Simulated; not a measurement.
## Geometry relaxation, with input and output: BaTiO3 (part 1 of 2)

System: BaTiO3 (P1, 5 atoms in the cell).
Method: DFT r2SCAN, scalar-relativistic, plane waves, PAW, no spin polarisation.

The structure derives from an entry of the Crystallography Open Database. It belongs to a series of runs on one base structure; here: all atoms moved at random, sigma 0.02 A a component, cell strained at random, sigma 0.01; relaxed back. Figures and captions count atoms from 1; the log counts them from 0 in places.

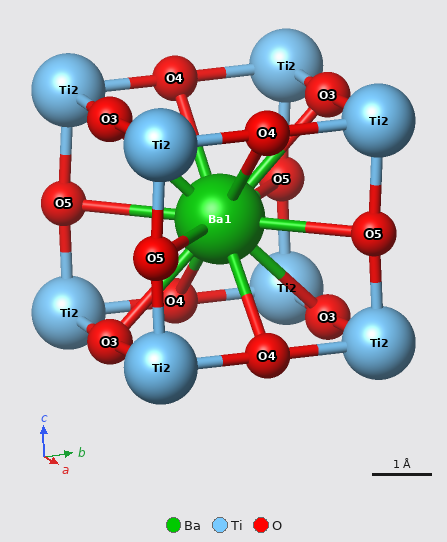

Fig. 1: The structure as given in the input (ball-and-stick view of the cell of the calculation, seen slightly off an axis; atoms are numbered from 1 in the order of the input). An atom can appear more than once, as a periodic image.

### Input file
```yaml
crystal:
  lattice:
    - [3.9990133317, 0.0208628827, -0.0050822149]
    - [0.0208628827, 4.0551172826, 0.0106408807]
    - [-0.0050822149, 0.0106408807, 3.9479046028]
  atoms:
    - { symbol: Ba, position: [0.4971856339, 0.4989821477, 0.4940561421] }
    - { symbol: Ti, position: [0.0029062907, 0.0128081823, 0.0050616674] }
    - { symbol: O, position: [0.4973922251, -0.0063009604, -0.0014347746] }
    - { symbol: O, position: [0.0038508212, 0.501723924, 0.0044545294] }
    - { symbol: O, position: [-0.0013349708, -0.0072132937, 0.4978624357] }
basis:
  ecutwfc: 500
kpoints:
  mp_grid: { grid: [6, 6, 6] }
hamiltonian:
  xc: r2scan
scf:
  occupations: { method: gaussian, width: 0.05 }
output:
  forces: true
  stress: true
  eigenvalues: true
  write_density: true
  write_potential: true
  elf: true
  volumetric_format: npy
relax:
  adjacent_minimum: "off"
  f_tol: 0.01
  max_steps: 80
```

Machine: 2 threads of Arm Neoverse V2, 24 GiB of memory available, shared host.

Command:
```bash
dft run input.yaml --threads 2 --pin off --max-ram 5120MiB --backend cpu --events-out ev --progress --plain --runs-dir out
```

### The program's output
```
Warning: output.stress: scf.convergence.dr2_threshold = 1e-7 eV (the SCF's general default) is looser than the 5e-10 eV advised for a printed stress (1e-10 eV for each atom of the cell: 5). What an SCF threshold leaves in a stress goes as its square root, and in the free energy as the threshold itself, and one threshold admits the most on a small cell: of the crystals measured, under no hybrid functional and no lock of the moments, on runs that ended without the residual-converged pass, on stresses that held no estimate of that error, the worst erred by over 100 MPa in a component at 1e-7 eV an atom and by under 5 at 1e-10. Every solve of this run answers to scf.convergence.dr2_threshold, and the tensor of one is reported: a single SCF on the reported geometry and on this run's grids (its basis.xc_grid and basis.ecutrho_ratio typed), with scf.convergence.dr2_threshold at 5e-10 eV or tighter, prints it and tightens no other solve. Else set scf.convergence.dr2_threshold to 5e-10 eV or tighter. The threshold is an SCF's pass mark: one that does not reach it within its budget of iterations ends unconverged, or closes short of it on a stop that the run arms, and scf.convergence.dr2_threshold's page says what that costs each kind of run
Engine: dft, aarch64-unknown-linux-gnu
Pseudopotentials: kind: paw
Pseudopotential: Ba, paw, valence charge 10, recommended cutoff 500 eV (meta_gga), Ba.paw
Pseudopotential: Ti, paw, valence charge 12, recommended cutoff 500 eV (meta_gga), Ti.paw
Pseudopotential: O, paw, valence charge 6, recommended cutoff 500 eV (meta_gga), O.paw
Functional definition: r2SCAN
  parameter k0 = 0.174
  parameter k1 = 0.065
  parameter a1 = 4.9479
  exchange = r2scan_x(k0 = k0, k1 = k1, a1 = a1)
  correlation = r2scan_c
Crystal: 5 atoms, lattice volume = 64.019 Å³
Basis set: ecut = 500 eV, 1635 PW (Γ), exchange–correlation on 120×120×120 points (64 copies of the dense FFT grid, shifted against one another)
Bands: 25, of which v1, the nominal top of the filled ones, is band 20 counted from 1 (19 counted from 0)
Symmetry: 1 space group operations
Space group: P1 (ITA 1), of the structure as read, at distance tolerance 4.0e-5 Å
k-points: 112 of 216 (time reversal used)
Non-local potential: Ba, projectors of the file, l = 0: 3, l = 1: 2, l = 2: 2, l = 3: 2
Non-local potential: Ti, projectors of the file, l = 0: 3, l = 1: 2, l = 2: 3, l = 3: 1
Non-local potential: O, projectors of the file, l = 0: 2, l = 1: 2, l = 2: 1
PAW form: soft (Blöchl's): semilocal exchange-correlation on the pseudo side does not see the compensation charge
PAW frozen core: Ba, regenerated for the run's functional (the file was generated under x = pbe(κ = 0.804, μ = 0.2195149727645171), c = pbe(β = 0.06672455060314922))
PAW frozen core: Ti, regenerated for the run's functional (the file was generated under x = pbe(κ = 0.804, μ = 0.2195149727645171), c = pbe(β = 0.06672455060314922))
PAW frozen core: O, regenerated for the run's functional (the file was generated under x = pbe(κ = 0.804, μ = 0.2195149727645171), c = pbe(β = 0.06672455060314922))
PAW one-centre angular grid: Ba, 302 points (default); XC on 160 Gauss nodes
PAW one-centre angular grid: Ti, 590 points (default); XC on 160 Gauss nodes
PAW one-centre angular grid: O, 302 points (default); XC on 160 Gauss nodes
Initial density: superposition of atomic densities (neutral atoms: chi_scale 0, normalization atom), corrected by the library's trained network
Initial wavefunctions: pseudopotential atomic-orbital guess
Functional: x = r2scan, c = r2scan; τ floored in thin density (d = 2e-4 eV/Å³)
SCF iter   1: F=—  HF=-10183.662729 eV  |F-HF|=—  |Δ(HF+E_count)|=         —  Δρ=2.18e-2  dr2=3.84e-1  dr2_τ=2.41e-1  ethr=1.77e-3  ⟨swp⟩=6.1  Hψ=14073  notcnv=0
preconditioner: auto → Resta (q_TF=auto, 2.523 Å⁻¹)  ε∞=5.1  [insulator: Δε(μ)=2.656 eV  Ē_g=12.925 eV  σ=0.050 eV  W_gap=1.00  n_scr=18 (ndim 8)  ℏωp=26.3 eV  f_vac=0.000  D(μ)=0.00/eV (n_scr^D=0)  ε∞_Penn≈5.1]
SCF iter   2: F=—  HF=-10183.766858 eV  |F-HF|=—  |Δ(HF+E_count)|=   1.04e-1  Δρ=1.13e-2  dr2=5.00e-2  dr2_τ=2.09e-2  ethr=9.60e-4  ⟨swp⟩=3.4  Hψ=6204  notcnv=0  defer=112
SCF iter   3: F=—  HF=-10183.760244 eV  |F-HF|=—  |Δ(HF+E_count)|=   6.61e-3  Δρ=3.66e-3  dr2=5.78e-3  dr2_τ=4.29e-4  ethr=1.25e-4  ⟨swp⟩=2.0  Hψ=4144  notcnv=0  defer=112
SCF iter   4: F=—  HF=-10183.759478 eV  |F-HF|=—  |Δ(HF+E_count)|=   7.66e-4  Δρ=1.53e-3  dr2=1.06e-3  dr2_τ=1.66e-4  ethr=1.44e-5  ⟨swp⟩=2.0  Hψ=4891  notcnv=0  defer=112
SCF iter   5: F=—  HF=-10183.759325 eV  |F-HF|=—  |Δ(HF+E_count)|=   1.53e-4  Δρ=3.29e-4  dr2=5.34e-5  dr2_τ=4.22e-6  ethr=2.65e-6  ⟨swp⟩=2.5  Hψ=4469  notcnv=0  defer=112
SCF iter   6: F=—  HF=-10183.759329 eV  |F-HF|=—  |Δ(HF+E_count)|=   3.76e-6  Δρ=8.92e-5  dr2=5.72e-6  dr2_τ=4.16e-7  ethr=1.33e-7  ⟨swp⟩=2.2  Hψ=4002  notcnv=0  defer=112
SCF iter   7: F=-10183.759327 eV  HF=-10183.759328 eV  |F-HF|=9.59e-7  |Δ(HF+E_count)|=   4.30e-7  Δρ=4.40e-5  dr2=1.16e-6  dr2_τ=1.19e-7  ethr=6.25e-9  ⟨swp⟩=14.1  Hψ=26465  notcnv=0
SCF 1 converged in 7 iterations: F = -10183.759327 eV  dr2 = 1.16e-6
  Residual-converged pass: ⟨swp⟩=1.0  Hψ=3251  notcnv=0  max |occ|·‖R‖ = 7.1e-9 eV (tolerance 1.0e-8 eV)  dr2=1.16e-6  dr2_τ=1.19e-7  dr2_onsite=8.46e-8  max |Δocc| = 8.6e-214
  greatest PAW one-centre occupation: 0.999 electrons in one spin orbital (limit 2), on the Ti atom at site 1 (counted from 0), in its partial waves of l = 0
relax step   1: F+E_penalty+E_count = -10183.75932740 eV  Δ(F+E_penalty+E_count) = +0.000e0 eV  max|allowed force component| = 6.461e-1 eV/Å  Δτ_max = 0.0000 Å  (7 SCF iters, dr2 threshold 2.50e-6 eV, accepted)
Initial density: handed on by an earlier stage of this run
Initial wavefunctions: those handed on with the density
iter 1 solved again at ethr=2.47e-4 eV; its pass at ethr=3.10e-3 eV (dr2=9.86e-2 eV) is discarded
SCF iter   1: F=—  HF=-10183.583828 eV  |F-HF|=—  |Δ(HF+E_count)|=         —  Δρ=1.04e-2  dr2=9.98e-2  dr2_τ=5.83e-1  ethr=2.47e-4  ⟨swp⟩=1.0  Hψ=13471  notcnv=0  defer=83
preconditioner: auto → Resta (q_TF=auto, 2.523 Å⁻¹)  ε∞=5.4  [insulator: Δε(μ)=2.183 eV  Ē_g=12.508 eV  σ=0.050 eV  W_gap=1.00  n_scr=18 (ndim 8)  ℏωp=26.3 eV  f_vac=0.000  D(μ)=0.00/eV (n_scr^D=0)  ε∞_Penn≈5.4]
SCF iter   2: F=—  HF=-10183.712058 eV  |F-HF|=—  |Δ(HF+E_count)|=   1.28e-1  Δρ=5.50e-3  dr2=2.84e-2  dr2_τ=1.06e-3  ethr=2.47e-4  ⟨swp⟩=2.0  Hψ=5071  notcnv=0  defer=83
SCF iter   3: F=—  HF=-10183.705657 eV  |F-HF|=—  |Δ(HF+E_count)|=   6.40e-3  Δρ=1.37e-3  dr2=1.38e-3  dr2_τ=1.17e-4  ethr=7.10e-5  ⟨swp⟩=2.0  Hψ=4427  notcnv=0  defer=83
SCF iter   4: F=—  HF=-10183.706039 eV  |F-HF|=—  |Δ(HF+E_count)|=   3.82e-4  Δρ=8.99e-4  dr2=5.12e-4  dr2_τ=5.42e-5  ethr=3.44e-6  ⟨swp⟩=2.0  Hψ=4194  notcnv=0  defer=83
SCF iter   5: F=—  HF=-10183.706028 eV  |F-HF|=—  |Δ(HF+E_count)|=   1.08e-5  Δρ=4.51e-4  dr2=1.14e-4  dr2_τ=1.39e-5  ethr=1.28e-6  ⟨swp⟩=2.0  Hψ=4214  notcnv=0  defer=83
SCF iter   6: F=—  HF=-10183.706027 eV  |F-HF|=—  |Δ(HF+E_count)|=   9.16e-7  Δρ=1.49e-4  dr2=1.06e-5  dr2_τ=7.94e-7  ethr=6.52e-8  ⟨swp⟩=13.8  Hψ=23996  notcnv=0
SCF iter   7: F=-10183.706028 eV  HF=-10183.706028 eV  |F-HF|=5.24e-7  |Δ(HF+E_count)|=   1.12e-6  Δρ=4.63e-5  dr2=1.03e-6  dr2_τ=1.64e-7  ethr=2.65e-8  ⟨swp⟩=11.0  Hψ=25155  notcnv=0
SCF 2 converged in 7 iterations: F = -10183.706028 eV  dr2 = 1.03e-6
relax step   2: F+E_penalty+E_count = -10183.70602785 eV  Δ(F+E_penalty+E_count) = +5.330e-2 eV  max|allowed force component| = 7.658e-1 eV/Å  Δτ_max = 0.1484 Å  (7 SCF iters, dr2 threshold 2.61e-5 eV, rejected (line search))
SCF iter   1: F=—  HF=-10183.681094 eV  |F-HF|=—  |Δ(HF+E_count)|=         —  Δρ=8.36e-3  dr2=6.72e-2  dr2_τ=3.32e-1  ethr=1.12e-3  ⟨swp⟩=5.5  Hψ=10133  notcnv=0  defer=34
preconditioner: auto → Resta (q_TF=auto, 2.523 Å⁻¹)  ε∞=5.4  [insulator: Δε(μ)=2.184 eV  Ē_g=12.556 eV  σ=0.050 eV  W_gap=1.00  n_scr=18 (ndim 8)  ℏωp=26.3 eV  f_vac=0.000  D(μ)=0.00/eV (n_scr^D=0)  ε∞_Penn≈5.4]
SCF iter   2: F=—  HF=-10183.803793 eV  |F-HF|=—  |Δ(HF+E_count)|=   1.23e-1  Δρ=4.50e-3  dr2=1.95e-2  dr2_τ=6.94e-4  ethr=1.68e-4  ⟨swp⟩=2.0  Hψ=6185  notcnv=0  defer=112
SCF iter   3: F=—  HF=-10183.800297 eV  |F-HF|=—  |Δ(HF+E_count)|=   3.50e-3  Δρ=4.00e-3  dr2=1.09e-2  dr2_τ=1.22e-3  ethr=4.87e-5  ⟨swp⟩=2.0  Hψ=4546  notcnv=0  defer=112
SCF iter   4: F=—  HF=-10183.798380 eV  |F-HF|=—  |Δ(HF+E_count)|=   1.92e-3  Δρ=7.35e-4  dr2=3.22e-4  dr2_τ=2.60e-5  ethr=2.73e-5  ⟨swp⟩=2.0  Hψ=4126  notcnv=0  defer=112
SCF iter   5: F=—  HF=-10183.798455 eV  |F-HF|=—  |Δ(HF+E_count)|=   7.47e-5  Δρ=3.10e-4  dr2=4.16e-5  dr2_τ=6.40e-6  ethr=8.05e-7  ⟨swp⟩=2.0  Hψ=4039  notcnv=0  defer=112
SCF iter   6: F=—  HF=-10183.798467 eV  |F-HF|=—  |Δ(HF+E_count)|=   1.25e-5  Δρ=1.76e-4  dr2=1.33e-5  dr2_τ=2.70e-6  ethr=1.04e-7  ⟨swp⟩=2.0  Hψ=4374  notcnv=0  defer=112
SCF iter   7: F=—  HF=-10183.798466 eV  |F-HF|=—  |Δ(HF+E_count)|=   1.25e-6  Δρ=6.16e-5  dr2=8.66e-7  dr2_τ=1.34e-7  ethr=3.34e-8  ⟨swp⟩=2.0  Hψ=4255  notcnv=0  defer=112
SCF iter   8: F=-10183.798466 eV  HF=-10183.798466 eV  |F-HF|=2.05e-9  |Δ(HF+E_count)|=   4.76e-7  Δρ=8.80e-6  dr2=3.20e-8  dr2_τ=8.19e-9  ethr=2.50e-10  ⟨swp⟩=11.6  Hψ=20203  notcnv=0
SCF 3 converged in 8 iterations: F = -10183.798466 eV  dr2 = 3.20e-8
relax step   3: F+E_penalty+E_count = -10183.79846632 eV  Δ(F+E_penalty+E_count) = -3.914e-2 eV  max|allowed force component| = 4.088e-1 eV/Å  Δτ_max = 0.0742 Å  (8 SCF iters, accepted)
SCF iter   1: F=—  HF=-10183.608047 eV  |F-HF|=—  |Δ(HF+E_count)|=         —  Δρ=1.43e-2  dr2=1.21e-1  dr2_τ=9.00e-1  ethr=1.81e-3  ⟨swp⟩=4.0  Hψ=9186  notcnv=0  defer=52
preconditioner: auto → Resta (q_TF=auto, 2.523 Å⁻¹)  ε∞=5.2  [insulator: Δε(μ)=2.634 eV  Ē_g=12.765 eV  σ=0.050 eV  W_gap=1.00  n_scr=18 (ndim 8)  ℏωp=26.3 eV  f_vac=0.000  D(μ)=0.00/eV (n_scr^D=0)  ε∞_Penn≈5.2]
SCF iter   2: F=—  HF=-10183.823543 eV  |F-HF|=—  |Δ(HF+E_count)|=   2.15e-1  Δρ=7.63e-3  dr2=2.67e-2  dr2_τ=3.90e-3  ethr=3.02e-4  ⟨swp⟩=2.6  Hψ=6449  notcnv=0  defer=112
SCF iter   3: F=—  HF=-10183.819764 eV  |F-HF|=—  |Δ(HF+E_count)|=   3.78e-3  Δρ=3.82e-3  dr2=7.95e-3  dr2_τ=1.11e-3  ethr=6.69e-5  ⟨swp⟩=2.0  Hψ=4499  notcnv=0  defer=112
SCF iter   4: F=—  HF=-10183.818864 eV  |F-HF|=—  |Δ(HF+E_count)|=   9.00e-4  Δρ=9.29e-4  dr2=3.46e-4  dr2_τ=5.87e-5  ethr=1.99e-5  ⟨swp⟩=2.0  Hψ=4080  notcnv=0  defer=112
SCF iter   5: F=—  HF=-10183.818985 eV  |F-HF|=—  |Δ(HF+E_count)|=   1.21e-4  Δρ=3.48e-4  dr2=4.29e-5  dr2_τ=4.62e-6  ethr=8.66e-7  ⟨swp⟩=2.3  Hψ=4245  notcnv=0  defer=112
SCF iter   6: F=—  HF=-10183.819005 eV  |F-HF|=—  |Δ(HF+E_count)|=   2.04e-5  Δρ=1.71e-4  dr2=1.55e-5  dr2_τ=2.60e-6  ethr=2.61e-8  ⟨swp⟩=16.0  Hψ=27034  notcnv=0
SCF iter   7: F=-10183.819003 eV  HF=-10183.819002 eV  |F-HF|=2.81e-7  |Δ(HF+E_count)|=   2.61e-6  Δρ=3.85e-5  dr2=4.09e-7  dr2_τ=6.77e-8  ethr=2.61e-8  ⟨swp⟩=11.9  Hψ=25213  notcnv=0
SCF 4 converged in 7 iterations: F = -10183.819003 eV  dr2 = 4.09e-7
  greatest PAW one-centre occupation: 1.000 electrons in one spin orbital (limit 2), on the Ti atom at site 1 (counted from 0), in its partial waves of l = 1
relax step   4: F+E_penalty+E_count = -10183.81900276 eV  Δ(F+E_penalty+E_count) = -2.054e-2 eV  max|allowed force component| = 2.107e-1 eV/Å  Δτ_max = 0.0973 Å  (7 SCF iters, dr2 threshold 1.04e-5 eV, accepted)
SCF iter   1: F=—  HF=-10183.794555 eV  |F-HF|=—  |Δ(HF+E_count)|=         —  Δρ=5.13e-3  dr2=1.50e-2  dr2_τ=1.19e-1  ethr=3.81e-4  ⟨swp⟩=3.1  Hψ=7168  notcnv=0  defer=112
preconditioner: auto → Resta (q_TF=auto, 2.523 Å⁻¹)  ε∞=5.1  [insulator: Δε(μ)=2.631 eV  Ē_g=12.893 eV  σ=0.050 eV  W_gap=1.00  n_scr=18 (ndim 8)  ℏωp=26.3 eV  f_vac=0.000  D(μ)=0.00/eV (n_scr^D=0)  ε∞_Penn≈5.1]
SCF iter   2: F=—  HF=-10183.826372 eV  |F-HF|=—  |Δ(HF+E_count)|=   3.18e-2  Δρ=2.76e-3  dr2=3.71e-3  dr2_τ=4.88e-4  ethr=3.75e-5  ⟨swp⟩=2.0  Hψ=6384  notcnv=0  defer=112
SCF iter   3: F=—  HF=-10183.825823 eV  |F-HF|=—  |Δ(HF+E_count)|=   5.49e-4  Δρ=1.42e-3  dr2=1.13e-3  dr2_τ=1.44e-4  ethr=9.27e-6  ⟨swp⟩=2.0  Hψ=4404  notcnv=0  defer=112
SCF iter   4: F=—  HF=-10183.825665 eV  |F-HF|=—  |Δ(HF+E_count)|=   1.58e-4  Δρ=3.33e-4  dr2=4.14e-5  dr2_τ=6.44e-6  ethr=2.82e-6  ⟨swp⟩=2.0  Hψ=3893  notcnv=0  defer=112
SCF iter   5: F=—  HF=-10183.825680 eV  |F-HF|=—  |Δ(HF+E_count)|=   1.46e-5  Δρ=1.38e-4  dr2=6.72e-6  dr2_τ=1.01e-6  ethr=2.95e-8  ⟨swp⟩=15.9  Hψ=26736  notcnv=0
SCF iter   6: F=-10183.825681 eV  HF=-10183.825682 eV  |F-HF|=1.52e-6  |Δ(HF+E_count)|=   2.16e-6  Δρ=6.45e-5  dr2=2.17e-6  dr2_τ=3.95e-7  ethr=1.68e-8  ⟨swp⟩=11.2  Hψ=24971  notcnv=0
SCF 5 converged in 6 iterations: F = -10183.825681 eV  dr2 = 2.17e-6
relax step   5: F+E_penalty+E_count = -10183.82568064 eV  Δ(F+E_penalty+E_count) = -6.678e-3 eV  max|allowed force component| = 1.222e-2 eV/Å  Δτ_max = 0.0350 Å  (6 SCF iters, dr2 threshold 1.18e-5 eV, accepted)
iter 1 solved again at ethr=5.43e-9 eV; its pass at ethr=3.10e-3 eV (dr2=2.17e-6 eV) is discarded
SCF iter   1: F=—  HF=-10183.825682 eV  |F-HF|=—  |Δ(HF+E_count)|=         —  Δρ=6.45e-5  dr2=2.17e-6  dr2_τ=3.95e-7  ethr=5.43e-9  ⟨swp⟩=1.0  Hψ=8288  notcnv=0
preconditioner: auto → Resta (q_TF=auto, 2.523 Å⁻¹)  ε∞=5.2  [insulator: Δε(μ)=2.566 eV  Ē_g=12.832 eV  σ=0.050 eV  W_gap=1.00  n_scr=18 (ndim 8)  ℏωp=26.3 eV  f_vac=0.000  D(μ)=0.00/eV (n_scr^D=0)  ε∞_Penn≈5.2]
SCF iter   2: F=—  HF=-10183.825682 eV  |F-HF|=—  |Δ(HF+E_count)|=   2.62e-7  Δρ=2.25e-5  dr2=2.13e-7  dr2_τ=9.59e-8  ethr=5.43e-9  ⟨swp⟩=2.0  Hψ=4313  notcnv=0
SCF iter   3: F=-10183.825682 eV  HF=-10183.825682 eV  |F-HF|=4.54e-8  |Δ(HF+E_count)|=   3.96e-8  Δρ=1.22e-5  dr2=6.56e-8  dr2_τ=6.21e-9  ethr=2.50e-10  ⟨swp⟩=9.0  Hψ=17545  notcnv=0
SCF 6 converged in 3 iterations: F = -10183.825682 eV  dr2 = 6.56e-8
relax step   6: F+E_penalty+E_count = -10183.82568198 eV  Δ(F+E_penalty+E_count) = -1.341e-6 eV  max|allowed force component| = 1.246e-2 eV/Å  Δτ_max = 0.0000 Å  (3 SCF iters, accepted)
```

Time and hardware: the r2SCAN relaxation behind this (5 atoms in its input) needed 2.9 min of wall time on 2 threads of Arm Neoverse V2. The machine was shared, so the time is rough. The program was a development build.
